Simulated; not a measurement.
# The substitutional impurity La_Zn in ZnS (F-43m) at charge −1

Aim: the structure, spin and electronic states of La_Zn in ZnS (F-43m) with charge −1. The model is a cell of 54 host atoms with 1 Zn taken out and 1 La put in.

Program: an electronic-structure code. Level of theory: plane-wave PAW DFT, r2SCAN; relaxation and single points of a defect supercell at fixed charge in a uniform background. Results are calculated unless marked as measured.

## 1. Starting point

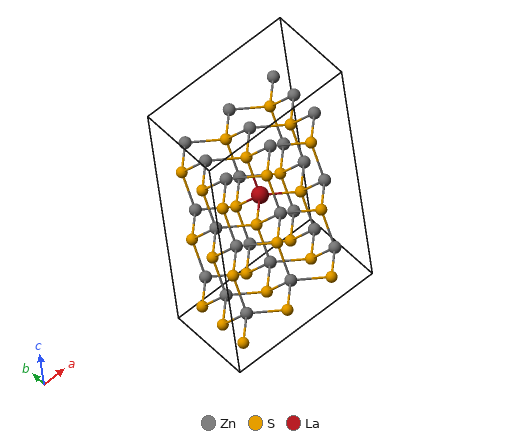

Start, viewed slightly off an axis; zinc grey, sulfur orange, lanthanum red.

The cell holds 54 atoms: 26 Zn, 27 S and 1 La. Its edges and angles: a = 11.435 Å, b = 11.435 Å, c = 11.435 Å, α = 60.0°, β = 60.0°, γ = 60.0°. It derives from ZnS (space group F-43m). Nearest the centre at fractional (0.667, 0.333, 0.667): La47 at 0.00 Å, S22 at 2.33 Å, S40 at 2.33 Å, S24 at 2.33 Å, S28 at 2.33 Å, Zn43 at 3.81 Å, Zn35 at 3.81 Å, Zn11 at 3.81 Å. The cell carries charge −1.

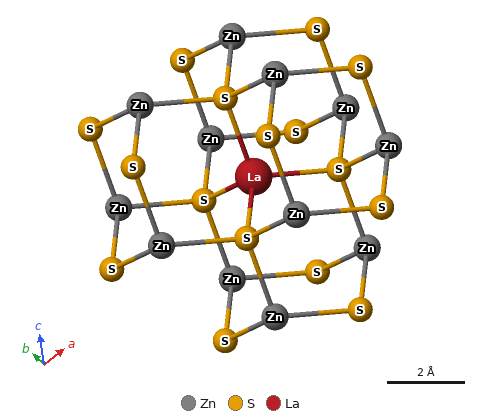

The atoms within 5 Å of the centre.

The host's dielectric constants go in as inputs: 6.09 for the electrons alone, 9.21 with the ions, computed on the host (DFPT, PBEsol, on the r2SCAN cell), and a cell off the functional's own equilibrium shifts the ionic part.

The cell's shortest repeat is 11.4 Å.

The run is spin-polarised, with the moment locked to 2 μB.

## 2. Relaxing the atoms, r2SCAN

Each atom starts 0.05 Å or so off its site in a random direction: a symmetric start keeps its symmetry, and would miss off-centre moves and Jahn–Teller distortions. Forces are taken at one point at (¼, ¼, ¼). The cell holds 1 electron more than the neutral one, with a uniform background that keeps it neutral on the whole. The moment is locked at 2 μB to get this spin state; other moments, where tried, are runs of their own.

qm1_M2.relax/input.yaml

```yaml
crystal:
  lattice:
    - [0.0, 8.08548368, 8.08548368]
    - [8.08548368, 0.0, 8.08548368]
    - [8.08548368, 8.08548368, 0.0]
  atoms:
    - { symbol: Zn, position: [0.0, 0.0, 0.0] }
    - { symbol: S, position: [0.25, 0.25, 0.25] }
    - { symbol: Zn, position: [0.0, 0.0, 0.33333333] }
    - { symbol: S, position: [0.25, 0.25, 0.58333333] }
    - { symbol: Zn, position: [0.0, 0.0, 0.66666667] }
    - { symbol: S, position: [0.25, 0.25, 0.91666667] }
    - { symbol: Zn, position: [0.0, 0.33333333, 0.0] }
    - { symbol: S, position: [0.25, 0.58333333, 0.25] }
    - { symbol: Zn, position: [0.0, 0.33333333, 0.33333333] }
    - { symbol: S, position: [0.25, 0.58333333, 0.58333333] }
    - { symbol: Zn, position: [0.0, 0.33333333, 0.66666667] }
    - { symbol: S, position: [0.25, 0.58333333, 0.91666667] }
    - { symbol: Zn, position: [0.0, 0.66666667, 0.0] }
    - { symbol: S, position: [0.25, 0.91666667, 0.25] }
    - { symbol: Zn, position: [0.0, 0.66666667, 0.33333333] }
    - { symbol: S, position: [0.25, 0.91666667, 0.58333333] }
    - { symbol: Zn, position: [0.0, 0.66666667, 0.66666667] }
    - { symbol: S, position: [0.25, 0.91666667, 0.91666667] }
    - { symbol: Zn, position: [0.33333333, 0.0, 0.0] }
    - { symbol: S, position: [0.58333333, 0.25, 0.25] }
    - { symbol: Zn, position: [0.33333333, 0.0, 0.33333333] }
    - { symbol: S, position: [0.58333333, 0.25, 0.58333333] }
    - { symbol: Zn, position: [0.33333333, 0.0, 0.66666667] }
    - { symbol: S, position: [0.58333333, 0.25, 0.91666667] }
    - { symbol: Zn, position: [0.33333333, 0.33333333, 0.0] }
    - { symbol: S, position: [0.58333333, 0.58333333, 0.25] }
    - { symbol: Zn, position: [0.33333333, 0.33333333, 0.33333333] }
    - { symbol: S, position: [0.58333333, 0.58333333, 0.58333333] }
    - { symbol: Zn, position: [0.33333333, 0.33333333, 0.66666667] }
    - { symbol: S, position: [0.58333333, 0.58333333, 0.91666667] }
    - { symbol: Zn, position: [0.33333333, 0.66666667, 0.0] }
    - { symbol: S, position: [0.58333333, 0.91666667, 0.25] }
    - { symbol: Zn, position: [0.33333333, 0.66666667, 0.33333333] }
    - { symbol: S, position: [0.58333333, 0.91666667, 0.58333333] }
    - { symbol: Zn, position: [0.33333333, 0.66666667, 0.66666667] }
    - { symbol: S, position: [0.58333333, 0.91666667, 0.91666667] }
    - { symbol: Zn, position: [0.66666667, 0.0, 0.0] }
    - { symbol: S, position: [0.91666667, 0.25, 0.25] }
    - { symbol: Zn, position: [0.66666667, 0.0, 0.33333333] }
    - { symbol: S, position: [0.91666667, 0.25, 0.58333333] }
    - { symbol: Zn, position: [0.66666667, 0.0, 0.66666667] }
    - { symbol: S, position: [0.91666667, 0.25, 0.91666667] }
    - { symbol: Zn, position: [0.66666667, 0.33333333, 0.0] }
    - { symbol: S, position: [0.91666667, 0.58333333, 0.25] }
    - { symbol: Zn, position: [0.66666667, 0.33333333, 0.33333333] }
    - { symbol: S, position: [0.91666667, 0.58333333, 0.58333333] }
    - { symbol: La, position: [0.66666667, 0.33333333, 0.66666667] }
    - { symbol: S, position: [0.91666667, 0.58333333, 0.91666667] }
    - { symbol: Zn, position: [0.66666667, 0.66666667, 0.0] }
    - { symbol: S, position: [0.91666667, 0.91666667, 0.25] }
    - { symbol: Zn, position: [0.66666667, 0.66666667, 0.33333333] }
    - { symbol: S, position: [0.91666667, 0.91666667, 0.58333333] }
    - { symbol: Zn, position: [0.66666667, 0.66666667, 0.66666667] }
    - { symbol: S, position: [0.91666667, 0.91666667, 0.91666667] }
  host:
    repeats: [3, 3, 3]
    atoms:
      - { symbol: Zn, position: [0.0, 0.0, 0.0] }
      - { symbol: S, position: [0.75, 0.75, 0.75] }
total_charge: -1
basis:
  ecutwfc: 500
  xc_grid: 2
hamiltonian:
  xc: r2scan
  pseudopotentials: { kind: paw, paw: { folder: soft_1 } }
kpoints:
  mp_grid: { grid: [1, 1, 1], shift: [0.25, 0.25, 0.25] }
magnetization:
  spin_polarized: true
  initial_magnetization: 2
  spin_locking: { lock_magnetization: hard }
scf:
  occupations: { method: fixed }
  max_iter: 100
output:
  forces: true
  charged_corrections:
    epsilon: 6.09
    static_epsilon: 9.21
    defect_position: [0.666667, 0.333333, 0.666667]
relax:
  f_tol: 0.02
  max_steps: 80
  random_displacement: { amplitude: 0.05, seed: 4906 }
checkpoint:
  write: "../qm1_M2.relax.run"
  compress: false
  write_wavefunctions: true
  write_every: 100000
```

The run is started by

```console
dft run input.yaml --threads 8 --pin off --max-ram 15073MiB --backend cpu --events-out ev --progress --plain --runs-dir out
```

Numbers of over 12 decimals in the logs are rounded to 6 here.

Log:

```text
[... repeated set-up lines and file paths are left out, and long positions are rounded to six places ...]
Warning: This run holds its total moment fixed (magnetization.spin_locking.lock_magnetization: hard) and mixes its density by anderson or broyden (scf.mixing.algorithm, typed or taken by auto). [...]
Engine: dft, aarch64-unknown-linux-gnu
Pseudopotentials: kind: paw
Pseudopotential: Zn, paw, valence charge 12, recommended cutoff 500 eV (meta_gga), soft_1/Zn.paw
Pseudopotential: S, paw, valence charge 6, recommended cutoff 500 eV (meta_gga), soft_1/S.paw
Pseudopotential: La, paw, valence charge 11, recommended cutoff 500 eV (meta_gga), soft_1/La.paw
Functional definition: r2SCAN
  parameter k0 = 0.174
  parameter k1 = 0.065
  parameter a1 = 4.9479
  exchange = r2scan_x(k0 = k0, k1 = k1, a1 = a1)
  correlation = r2scan_c
Crystal: 54 atoms, lattice volume = 1057.178 Å³
Basis set: ecut = 500 eV, 26813 PW (Γ), exchange–correlation on 180×180×180 points (8 copies of the dense FFT grid, shifted against one another)
Bands: 298, of which v1, the nominal top of the filled ones, is band 243 counted from 1 (242 counted from 0)
Symmetry: 1 space group operations
k-points: 1
Non-local potential: Zn, projectors of the file, l = 0: 2, l = 1: 2, l = 2: 3, l = 3: 1
Non-local potential: S, projectors of the file, l = 0: 2, l = 1: 2, l = 2: 1
Non-local potential: La, projectors of the file, l = 0: 3, l = 1: 2, l = 2: 2, l = 3: 3
PAW form: soft (Blöchl's): semilocal exchange-correlation on the pseudo side does not see the compensation charge
PAW frozen core: Zn, regenerated for the run's functional (the file was generated under x = pbe(κ = 0.804, μ = 0.219515), c = pbe(β = 0.066725))
PAW frozen core: S, regenerated for the run's functional (the file was generated under x = pbe(κ = 0.804, μ = 0.219515), c = pbe(β = 0.066725))
PAW frozen core: La, regenerated for the run's functional (the file was generated under x = pbe(κ = 0.804, μ = 0.219515), c = pbe(β = 0.066725))
PAW one-centre angular grid: Zn, 590 points (default); XC on 160 Gauss nodes
PAW one-centre angular grid: S, 302 points (default); XC on 160 Gauss nodes
PAW one-centre angular grid: La, 974 points (default); XC on 160 Gauss nodes
Initial density: superposition of atomic densities (chi_scale 0.1, normalization cell, long waves kept (reshape's long-wave potential 0.09 eV rms))
Starting moments: Σ|m| = 2 μB on 54 of 54 sites
Initial wavefunctions: pseudopotential atomic-orbital guess
Functional: x = r2scan, c = r2scan; τ floored in thin density (d = 2e-4 eV/Å³)
SCF iter   1: F=—  HF=-117236.906379 eV  |F-HF|=—  |Δ(HF+E_count)|=         —  Δρ=4.87e-2 (↑4.87e-2 ↓2.66e-2)  dr2=1.24e2  dr2_τ=4.19e-1  dr2_m=2.99e0  M=2.000 μB ∫|m|=2.103 μB  β_m=1.20  ethr=3.10e-3  ⟨swp⟩=4.0  Hψ=2178  notcnv=0  defer=104
preconditioner: auto → Resta (q_TF=auto, 2.397 Å⁻¹)  ε∞=6.4  [insulator: Δε(μ)=0.006 eV  Ē_g=10.797 eV  n_scr=258 (ndim 8)  ℏωp=25.1 eV  f_vac=0.000  ε∞_Penn≈6.4]
spin=Collinear: Resta preconditioning applied to the charge; magnetization (m = ρ↑ − ρ↓) channel mixes plain (no charge-response kernel on spin).
SCF iter   2: F=—  HF=-117224.095795 eV  |F-HF|=—  |Δ(HF+E_count)|=    1.28e1  Δρ=3.02e-2 (↑3.02e-2 ↓1.98e-2)  dr2=1.23e1  dr2_τ=3.60e-1  dr2_m=3.55e0  M=2.000 μB ∫|m|=2.033 μB  β_m=1.20  ethr=3.10e-3  ⟨swp⟩=5.0  Hψ=1173  notcnv=0  defer=103  κ⁻¹=1.0e0(r=1)
SCF iter   3: F=—  HF=-117225.981187 eV  |F-HF|=—  |Δ(HF+E_count)|=    1.89e0  Δρ=1.31e-2 (↑1.14e-2 ↓1.31e-2)  dr2=6.47e0  dr2_τ=1.35e-2  dr2_m=4.53e-2  M=2.000 μB ∫|m|=2.079 μB  β_m=1.20  ethr=2.54e-3  ⟨swp⟩=2.5  Hψ=1076  notcnv=0  defer=105  κ⁻¹=4.7e-2(r=2)
SCF iter   4: F=—  HF=-117225.732662 eV  |F-HF|=—  |Δ(HF+E_count)|=   2.49e-1  Δρ=7.43e-3 (↑7.22e-3 ↓7.43e-3)  dr2=2.39e0  dr2_τ=1.61e-2  dr2_m=4.69e-3  M=2.000 μB ∫|m|=2.114 μB  β_m=1.20  ethr=1.33e-3  ⟨swp⟩=3.0  Hψ=1077  notcnv=0  defer=105  κ⁻¹=8.6e-3(r=3)
SCF iter   5: F=—  HF=-117225.560615 eV  |F-HF|=—  |Δ(HF+E_count)|=   1.72e-1  Δρ=2.25e-3 (↑2.15e-3 ↓2.25e-3)  dr2=2.07e-1  dr2_τ=1.02e-3  dr2_m=2.59e-3  M=2.000 μB ∫|m|=2.118 μB  β_m=1.20  ethr=4.91e-4  ⟨swp⟩=3.5  Hψ=1329  notcnv=0  defer=106  κ⁻¹=6.5e-4(r=4)
SCF iter   6: F=—  HF=-117225.575660 eV  |F-HF|=—  |Δ(HF+E_count)|=   1.50e-2  Δρ=1.41e-3 (↑1.41e-3 ↓1.38e-3)  dr2=9.46e-2  dr2_τ=3.00e-4  dr2_m=2.31e-4  M=2.000 μB ∫|m|=2.102 μB  β_m=1.20  ethr=4.27e-5  ⟨swp⟩=3.0  Hψ=1065  notcnv=0  defer=106  κ⁻¹=1.8e-4(r=5)
SCF iter   7: F=—  HF=-117225.587628 eV  |F-HF|=—  |Δ(HF+E_count)|=   1.20e-2  Δρ=7.96e-4 (↑7.96e-4 ↓5.13e-4)  dr2=2.21e-2  dr2_τ=8.19e-5  dr2_m=6.30e-4  M=2.000 μB ∫|m|=2.102 μB  β_m=1.20  ethr=1.95e-5  ⟨swp⟩=4.0  Hψ=995  notcnv=0  defer=106  κ⁻¹=2.5e-5(r=6)
SCF iter   8: F=—  HF=-117225.591061 eV  |F-HF|=—  |Δ(HF+E_count)|=   3.43e-3  Δρ=9.00e-4 (↑9.00e-4 ↓4.91e-4)  dr2=2.78e-2  dr2_τ=6.37e-5  dr2_m=6.50e-4  M=2.000 μB ∫|m|=2.103 μB  β_m=1.20  ethr=4.55e-6  ⟨swp⟩=2.5  Hψ=991  notcnv=0  defer=106  κ⁻¹=7.5e-6(r=7)
SCF iter   9: F=—  HF=-117225.587492 eV  |F-HF|=—  |Δ(HF+E_count)|=   3.57e-3  Δρ=7.25e-4 (↑7.25e-4 ↓5.11e-4)  dr2=1.74e-2  dr2_τ=6.44e-5  dr2_m=3.64e-4  M=2.000 μB ∫|m|=2.107 μB  β_m=1.20  ethr=4.55e-6  ⟨swp⟩=3.5  Hψ=994  notcnv=0  defer=106  κ⁻¹=1.5e-6(r=8)
SCF iter  10: F=—  HF=-117225.585011 eV  |F-HF|=—  |Δ(HF+E_count)|=   2.48e-3  Δρ=5.72e-4 (↑5.72e-4 ↓3.77e-4)  dr2=7.82e-3  dr2_τ=4.23e-5  dr2_m=3.36e-4  M=2.000 μB ∫|m|=2.109 μB  β_m=1.20  ethr=3.58e-6  ⟨swp⟩=4.0  Hψ=995  notcnv=0  defer=106  κ⁻¹=1.8e-5(r=8)
SCF iter  11: F=—  HF=-117225.586508 eV  |F-HF|=—  |Δ(HF+E_count)|=   1.50e-3  Δρ=4.83e-4 (↑4.83e-4 ↓2.74e-4)  dr2=6.23e-3  dr2_τ=2.43e-5  dr2_m=2.26e-4  M=2.000 μB ∫|m|=2.105 μB  β_m=1.20  ethr=1.61e-6  ⟨swp⟩=3.0  Hψ=1088  notcnv=0  defer=106  κ⁻¹=3.5e-5(r=8)
SCF iter  12: F=—  HF=-117225.586572 eV  |F-HF|=—  |Δ(HF+E_count)|=   6.37e-5  Δρ=4.77e-4 (↑4.77e-4 ↓2.74e-4)  dr2=6.16e-3  dr2_τ=2.39e-5  dr2_m=2.11e-4  M=2.000 μB ∫|m|=2.105 μB  β_m=1.20  ethr=1.28e-6  ⟨swp⟩=1.0  Hψ=500  notcnv=0  defer=106  κ⁻¹=4.5e-7(r=8)
SCF iter  13: F=—  HF=-117225.587345 eV  |F-HF|=—  |Δ(HF+E_count)|=   7.73e-4  Δρ=2.88e-4 (↑2.88e-4 ↓2.31e-4)  dr2=2.92e-3  dr2_τ=1.52e-5  dr2_m=3.70e-5  M=2.000 μB ∫|m|=2.100 μB  β_m=1.20  ethr=1.27e-6  ⟨swp⟩=3.0  Hψ=993  notcnv=0  defer=106  κ⁻¹=3.4e-2(r=7)
SCF iter  14: F=—  HF=-117225.588157 eV  |F-HF|=—  |Δ(HF+E_count)|=   8.12e-4  Δρ=2.24e-4 (↑2.24e-4 ↓1.14e-4)  dr2=1.16e-3  dr2_τ=6.28e-6  dr2_m=1.01e-4  M=2.000 μB ∫|m|=2.096 μB  β_m=1.20  ethr=6.02e-7  ⟨swp⟩=3.5  Hψ=1237  notcnv=0  defer=106  κ⁻¹=3.6e-2(r=7)
[...]
SCF iter   3: F=—  HF=-117230.687559 eV  |F-HF|=—  |Δ(HF+E_count)|=   1.15e-5  Δρ=5.57e-5 (↑5.41e-5 ↓5.57e-5)  dr2=8.31e-5  dr2_τ=2.99e-7  dr2_m=4.70e-8  M=2.000 μB ∫|m|=2.098 μB  β_m=1.20  ethr=3.64e-8  ⟨swp⟩=2.0  Hψ=741  notcnv=0  defer=99  κ⁻¹=4.4e-2(r=2)
SCF iter   4: F=—  HF=-117230.688224 eV  |F-HF|=—  |Δ(HF+E_count)|=   6.65e-4  Δρ=1.18e-5 (↑1.04e-5 ↓1.18e-5)  dr2=5.87e-6  dr2_τ=3.78e-8  dr2_m=1.23e-7  M=2.000 μB ∫|m|=2.098 μB  β_m=1.20  ethr=1.71e-8  ⟨swp⟩=2.0  Hψ=983  notcnv=0  defer=99  κ⁻¹=3.0e-3(r=3)
SCF iter   5: F=—  HF=-117230.688225 eV  |F-HF|=—  |Δ(HF+E_count)|=   6.89e-7  Δρ=7.58e-6 (↑7.58e-6 ↓7.47e-6)  dr2=3.12e-6  dr2_τ=7.70e-9  dr2_m=7.69e-9  M=2.000 μB ∫|m|=2.098 μB  β_m=1.20  ethr=1.21e-9  ⟨swp⟩=2.0  Hψ=950  notcnv=0  defer=99  κ⁻¹=1.4e-3(r=4)
SCF iter   6: F=—  HF=-117230.688225 eV  |F-HF|=—  |Δ(HF+E_count)|=   1.81e-7  Δρ=3.03e-6 (↑2.84e-6 ↓3.03e-6)  dr2=4.12e-7  dr2_τ=3.50e-9  dr2_m=2.29e-8  M=2.000 μB ∫|m|=2.098 μB  β_m=1.20  ethr=6.41e-10  ⟨swp⟩=2.0  Hψ=983  notcnv=0  defer=99  κ⁻¹=5.4e-4(r=5)
SCF iter   7: F=—  HF=-117230.688225 eV  |F-HF|=—  |Δ(HF+E_count)|=   1.22e-7  Δρ=1.69e-6 (↑1.68e-6 ↓1.69e-6)  dr2=1.15e-7  dr2_τ=7.34e-10  dr2_m=1.19e-9  M=2.000 μB ∫|m|=2.098 μB  β_m=1.20  ethr=8.47e-11  ⟨swp⟩=2.0  Hψ=983  notcnv=0  defer=99  κ⁻¹=6.2e-5(r=6)
SCF iter   8: F=-117230.688225 eV  HF=-117230.688225 eV  |F-HF|=7.55e-9  |Δ(HF+E_count)|=   2.61e-8  Δρ=9.97e-7 (↑9.65e-7 ↓9.97e-7)  dr2=3.35e-8  dr2_τ=2.37e-10  dr2_m=2.64e-10  M=2.000 μB ∫|m|=2.098 μB  ethr=2.06e-11  ⟨swp⟩=4.0  Hψ=1824  notcnv=0
SCF 11 converged in 8 iterations: F = -117230.688225 eV  dr2 = 3.35e-8
relax step  11: F+E_penalty+E_count = -117230.68822532 eV  Δ(F+E_penalty+E_count) = -2.923e-4 eV  max|allowed force component| = 1.127e-2 eV/Å  Δτ_max = 0.0060 Å  (8 SCF iters, accepted)
NSCF: frozen V_eff on 1 k-points
the band table was solved once a step of the walk had ended and its energy, with any forces and stress, was formed, with the checks that follow a solve (2603 applications of the Hamiltonian). They found nothing against the state; [...]
iter 1 solved again at ethr=6.89e-12 eV; its pass at ethr=3.10e-3 eV (dr2=3.35e-8 eV) is discarded
SCF iter   1: F=—  HF=-117230.688225 eV  |F-HF|=—  |Δ(HF+E_count)|=         —  Δρ=9.97e-7 (↑9.66e-7 ↓9.97e-7)  dr2=3.35e-8  dr2_τ=2.37e-10  dr2_m=2.65e-10  M=2.000 μB ∫|m|=2.098 μB  β_m=1.20  ethr=6.89e-12  ⟨swp⟩=1.0  Hψ=1656  notcnv=0
SCF iter   2: F=-117230.688225 eV  HF=-117230.688225 eV  |F-HF|=6.55e-9  |Δ(HF+E_count)|=   5.91e-9  Δρ=7.38e-7 (↑7.38e-7 ↓7.31e-7)  dr2=1.97e-8  dr2_τ=1.07e-10  dr2_m=1.66e-11  M=2.000 μB ∫|m|=2.098 μB  ethr=6.88e-12  ⟨swp⟩=3.0  Hψ=1335  notcnv=0
SCF 12 converged in 2 iterations: F = -117230.688225 eV  dr2 = 1.97e-8
NSCF: frozen V_eff on 1 k-points
the band table was solved once a step of the walk had ended and its energy, with any forces and stress, was formed, with the checks that follow a solve (1826 applications of the Hamiltonian). They found nothing against the state; [...]
SCF converged after 2 iterations
Stability not checked: this state was not tested for a lower state beside it, because the mixer in use, unlike msr1, does not test its closes by its own steps (another_mixer; see scf.mixing.algorithm and scf.lower_state_search)
Magnetization: 2.0000 μB (244.0000 up, 242.0000 down)
Absolute magnetization: 2.1270 μB (∫|ρ↑−ρ↓|, with the PAW one-centre terms)
Spin contamination: 0.0036 ħ² per cell (⟨S²⟩ above its minimum at these occupations)
Per-site moments (μB) at R_I (Å): [(0.00693553, 0.960283), (0.00677266, 0.946786), (0.00785315, 0.959688), [... 51 left out ...]
Free energy (F): -117230.688225 eV
Harris-Foulkes:  -117230.688225 eV  (|F-HF|=6.55e-9)
Internal energy: -117230.688225 eV  (E = F + TS)
E sigma→0 (E₀):  -117230.688225 eV
Fermi energy:    9.028737 (↑ 9.073359, ↓ 5.871636) eV
--- Per-component energies (eV) ---
  E_band       = 16.514907
  E_kinetic    = 6880.891651
  E_local      = -59544.074525  (includes V_loc(G=0)·N_el)
  E_nonlocal   = 22506.022661
  E_hartree    = 22800.098953
  E_xc         = -4240.320143
  E_vxc        = -3925.318307  (∫ρ·V_xc dr)
  E_paw        = -71924.975750  (= ΣΔE_a)
  E_vpaw       = -11692.059932  (= ΣTr[D̂ρ^β])
  E_aug_tail   = 0.001838  (compensation charges beyond the density's cutoff)
  E_vtau       = 190.854903  (kinetic-family band-sum trace: ∫τ·v_τ [+ j·A + Jᵃ·Aᵃ] dr)
  E_ewald      = -33700.689394
  E_core_change = -7.643517  (= ΣΔE_core)
  E_smearing   = -0.000000  (= −TS)
  E_closure    = 0.000000  (closes the sum)
  E_deformation_potential = -12.347464  (in the stress; not in F)
  Σ components = -117230.688225   (vs F -117230.688225, Δ=0.00e0)
--- Forces (eV/Å), atoms counted from 1 ---
  atom   1  Zn    -0.00000507     0.00135612    -0.00008545
  atom   2  S      0.00345913    -0.00752192    -0.00430565
  [... 8 atoms left out ...]
  atom  11  Zn     0.00028911     0.00062287     0.00045856
  [... 10 atoms left out ...]
  atom  22  S     -0.00264125    -0.00242547     0.00528015
  [... 1 atom left out ...]
  atom  24  S     -0.00630136    -0.00226851     0.00069570
  atom  25  Zn     0.00592526    -0.00381879     0.00033597
  [... 2 atoms left out ...]
  atom  28  S     -0.00534260     0.00141056    -0.00496523
  [... 6 atoms left out ...]
  atom  35  Zn    -0.00024722    -0.00040058     0.00231262
  [... 4 atoms left out ...]
  atom  40  S     -0.00382346    -0.00068489     0.00264570
  [... 2 atoms left out ...]
  atom  43  Zn    -0.00034058     0.00007891     0.00224863
  [... 3 atoms left out ...]
  atom  47  La     0.01124623     0.00081087     0.00056478
  [... 5 atoms left out ...]
  atom  53  Zn     0.00062470    -0.00107429    -0.00099496
  [... 1 atom left out ...]
  max |Σ_I F_I| component: 7.19e-4 eV/Å
--- Charged-cell corrections in eV (Makov–Payne, q = -1.000 e, ε = 9.210) ---
  F (periodic)     = -117230.688225  (uncorrected; the corrections below are reported, never added to it)
  E_corr1          = +0.221642  (monopole, q²α_M/2εL)
  F Makov-Payne    = -117230.466583  (F + E_corr1; no measured alignment; for a localised charge, not one spread in a band: unchecked)
  no potential alignment in this run, which stands beside a crystal: run the host's input off dft write-host-input, and read the two finished runs by dft place-levels (neither reads a slab, a wire or a sheet, whose cell leaves a vacuum)
--- Band table (eV) ---
  k-point 0 ↑: bands = ["-25.8377", "-9.9010", "-9.6421", "-9.5121", [... 290 left out ...] "12.8053", "12.8623", "12.8908", "12.9070"]
  k-point 0 ↓: bands = ["-25.6797", "-9.8144", "-9.3726", "-9.1556", [... 290 left out ...] "12.8538", "12.9118", "12.9360", "12.9503"]
--- Relaxed structure (11 steps of the walk, 10 accepted, 0 SCFs on fresh bases) ---
  F+E_penalty+E_count = -117230.68822532 eV   max|allowed force component| = 1.127e-2 eV/Å
  atoms:
    - { symbol: Zn, position: [0.002582, 0.002193, -0.001847] }
    - { symbol: S, position: [0.243738, 0.250391, 0.257748] }
    [... 8 atoms left out ...]
    - { symbol: Zn, position: [-0.002903, 0.336548, 0.663918] }
    [... 10 atoms left out ...]
    - { symbol: S, position: [0.562549, 0.228874, 0.559938] }
    [... 1 atom left out ...]
    - { symbol: S, position: [0.560501, 0.226809, 0.989973] }
    - { symbol: Zn, position: [0.320445, 0.339784, 0.010605] }
    [... 2 atoms left out ...]
    - { symbol: S, position: [0.585795, 0.588025, 0.577636] }
    [... 6 atoms left out ...]
    - { symbol: Zn, position: [0.339322, 0.664689, 0.662977] }
    [... 4 atoms left out ...]
    - { symbol: S, position: [0.922156, 0.252174, 0.577354] }
    [... 2 atoms left out ...]
    - { symbol: Zn, position: [0.671438, 0.337802, 0.005343] }
    [... 3 atoms left out ...]
    - { symbol: La, position: [0.628118, 0.293497, 0.710646] }
    [... 5 atoms left out ...]
    - { symbol: Zn, position: [0.670208, 0.663192, 0.663955] }
    [... 1 atom left out ...]
```

Elapsed: 8.8 min, on 8 threads of Arm Neoverse V2, shared host; peak memory 5.1 GiB.

[end of part 1 of 2]

[Logs are printed without paths, hosts, clocks, repeated set-up lines and the standing remarks that a program may print on its own settings, such as how far it seeks lower states.]

[Hosts, paths, dates, database ids (printed as entryN), source tags and the programs' standing remarks are cut or masked in the printed files.]

[A defect's name tells the site on which it was built; relaxed atoms can leave that site.]

[For some hosts the program warned that the k-mesh of the response run may be too coarse for force constants and the static dielectric constant; such warnings are not shown here.]
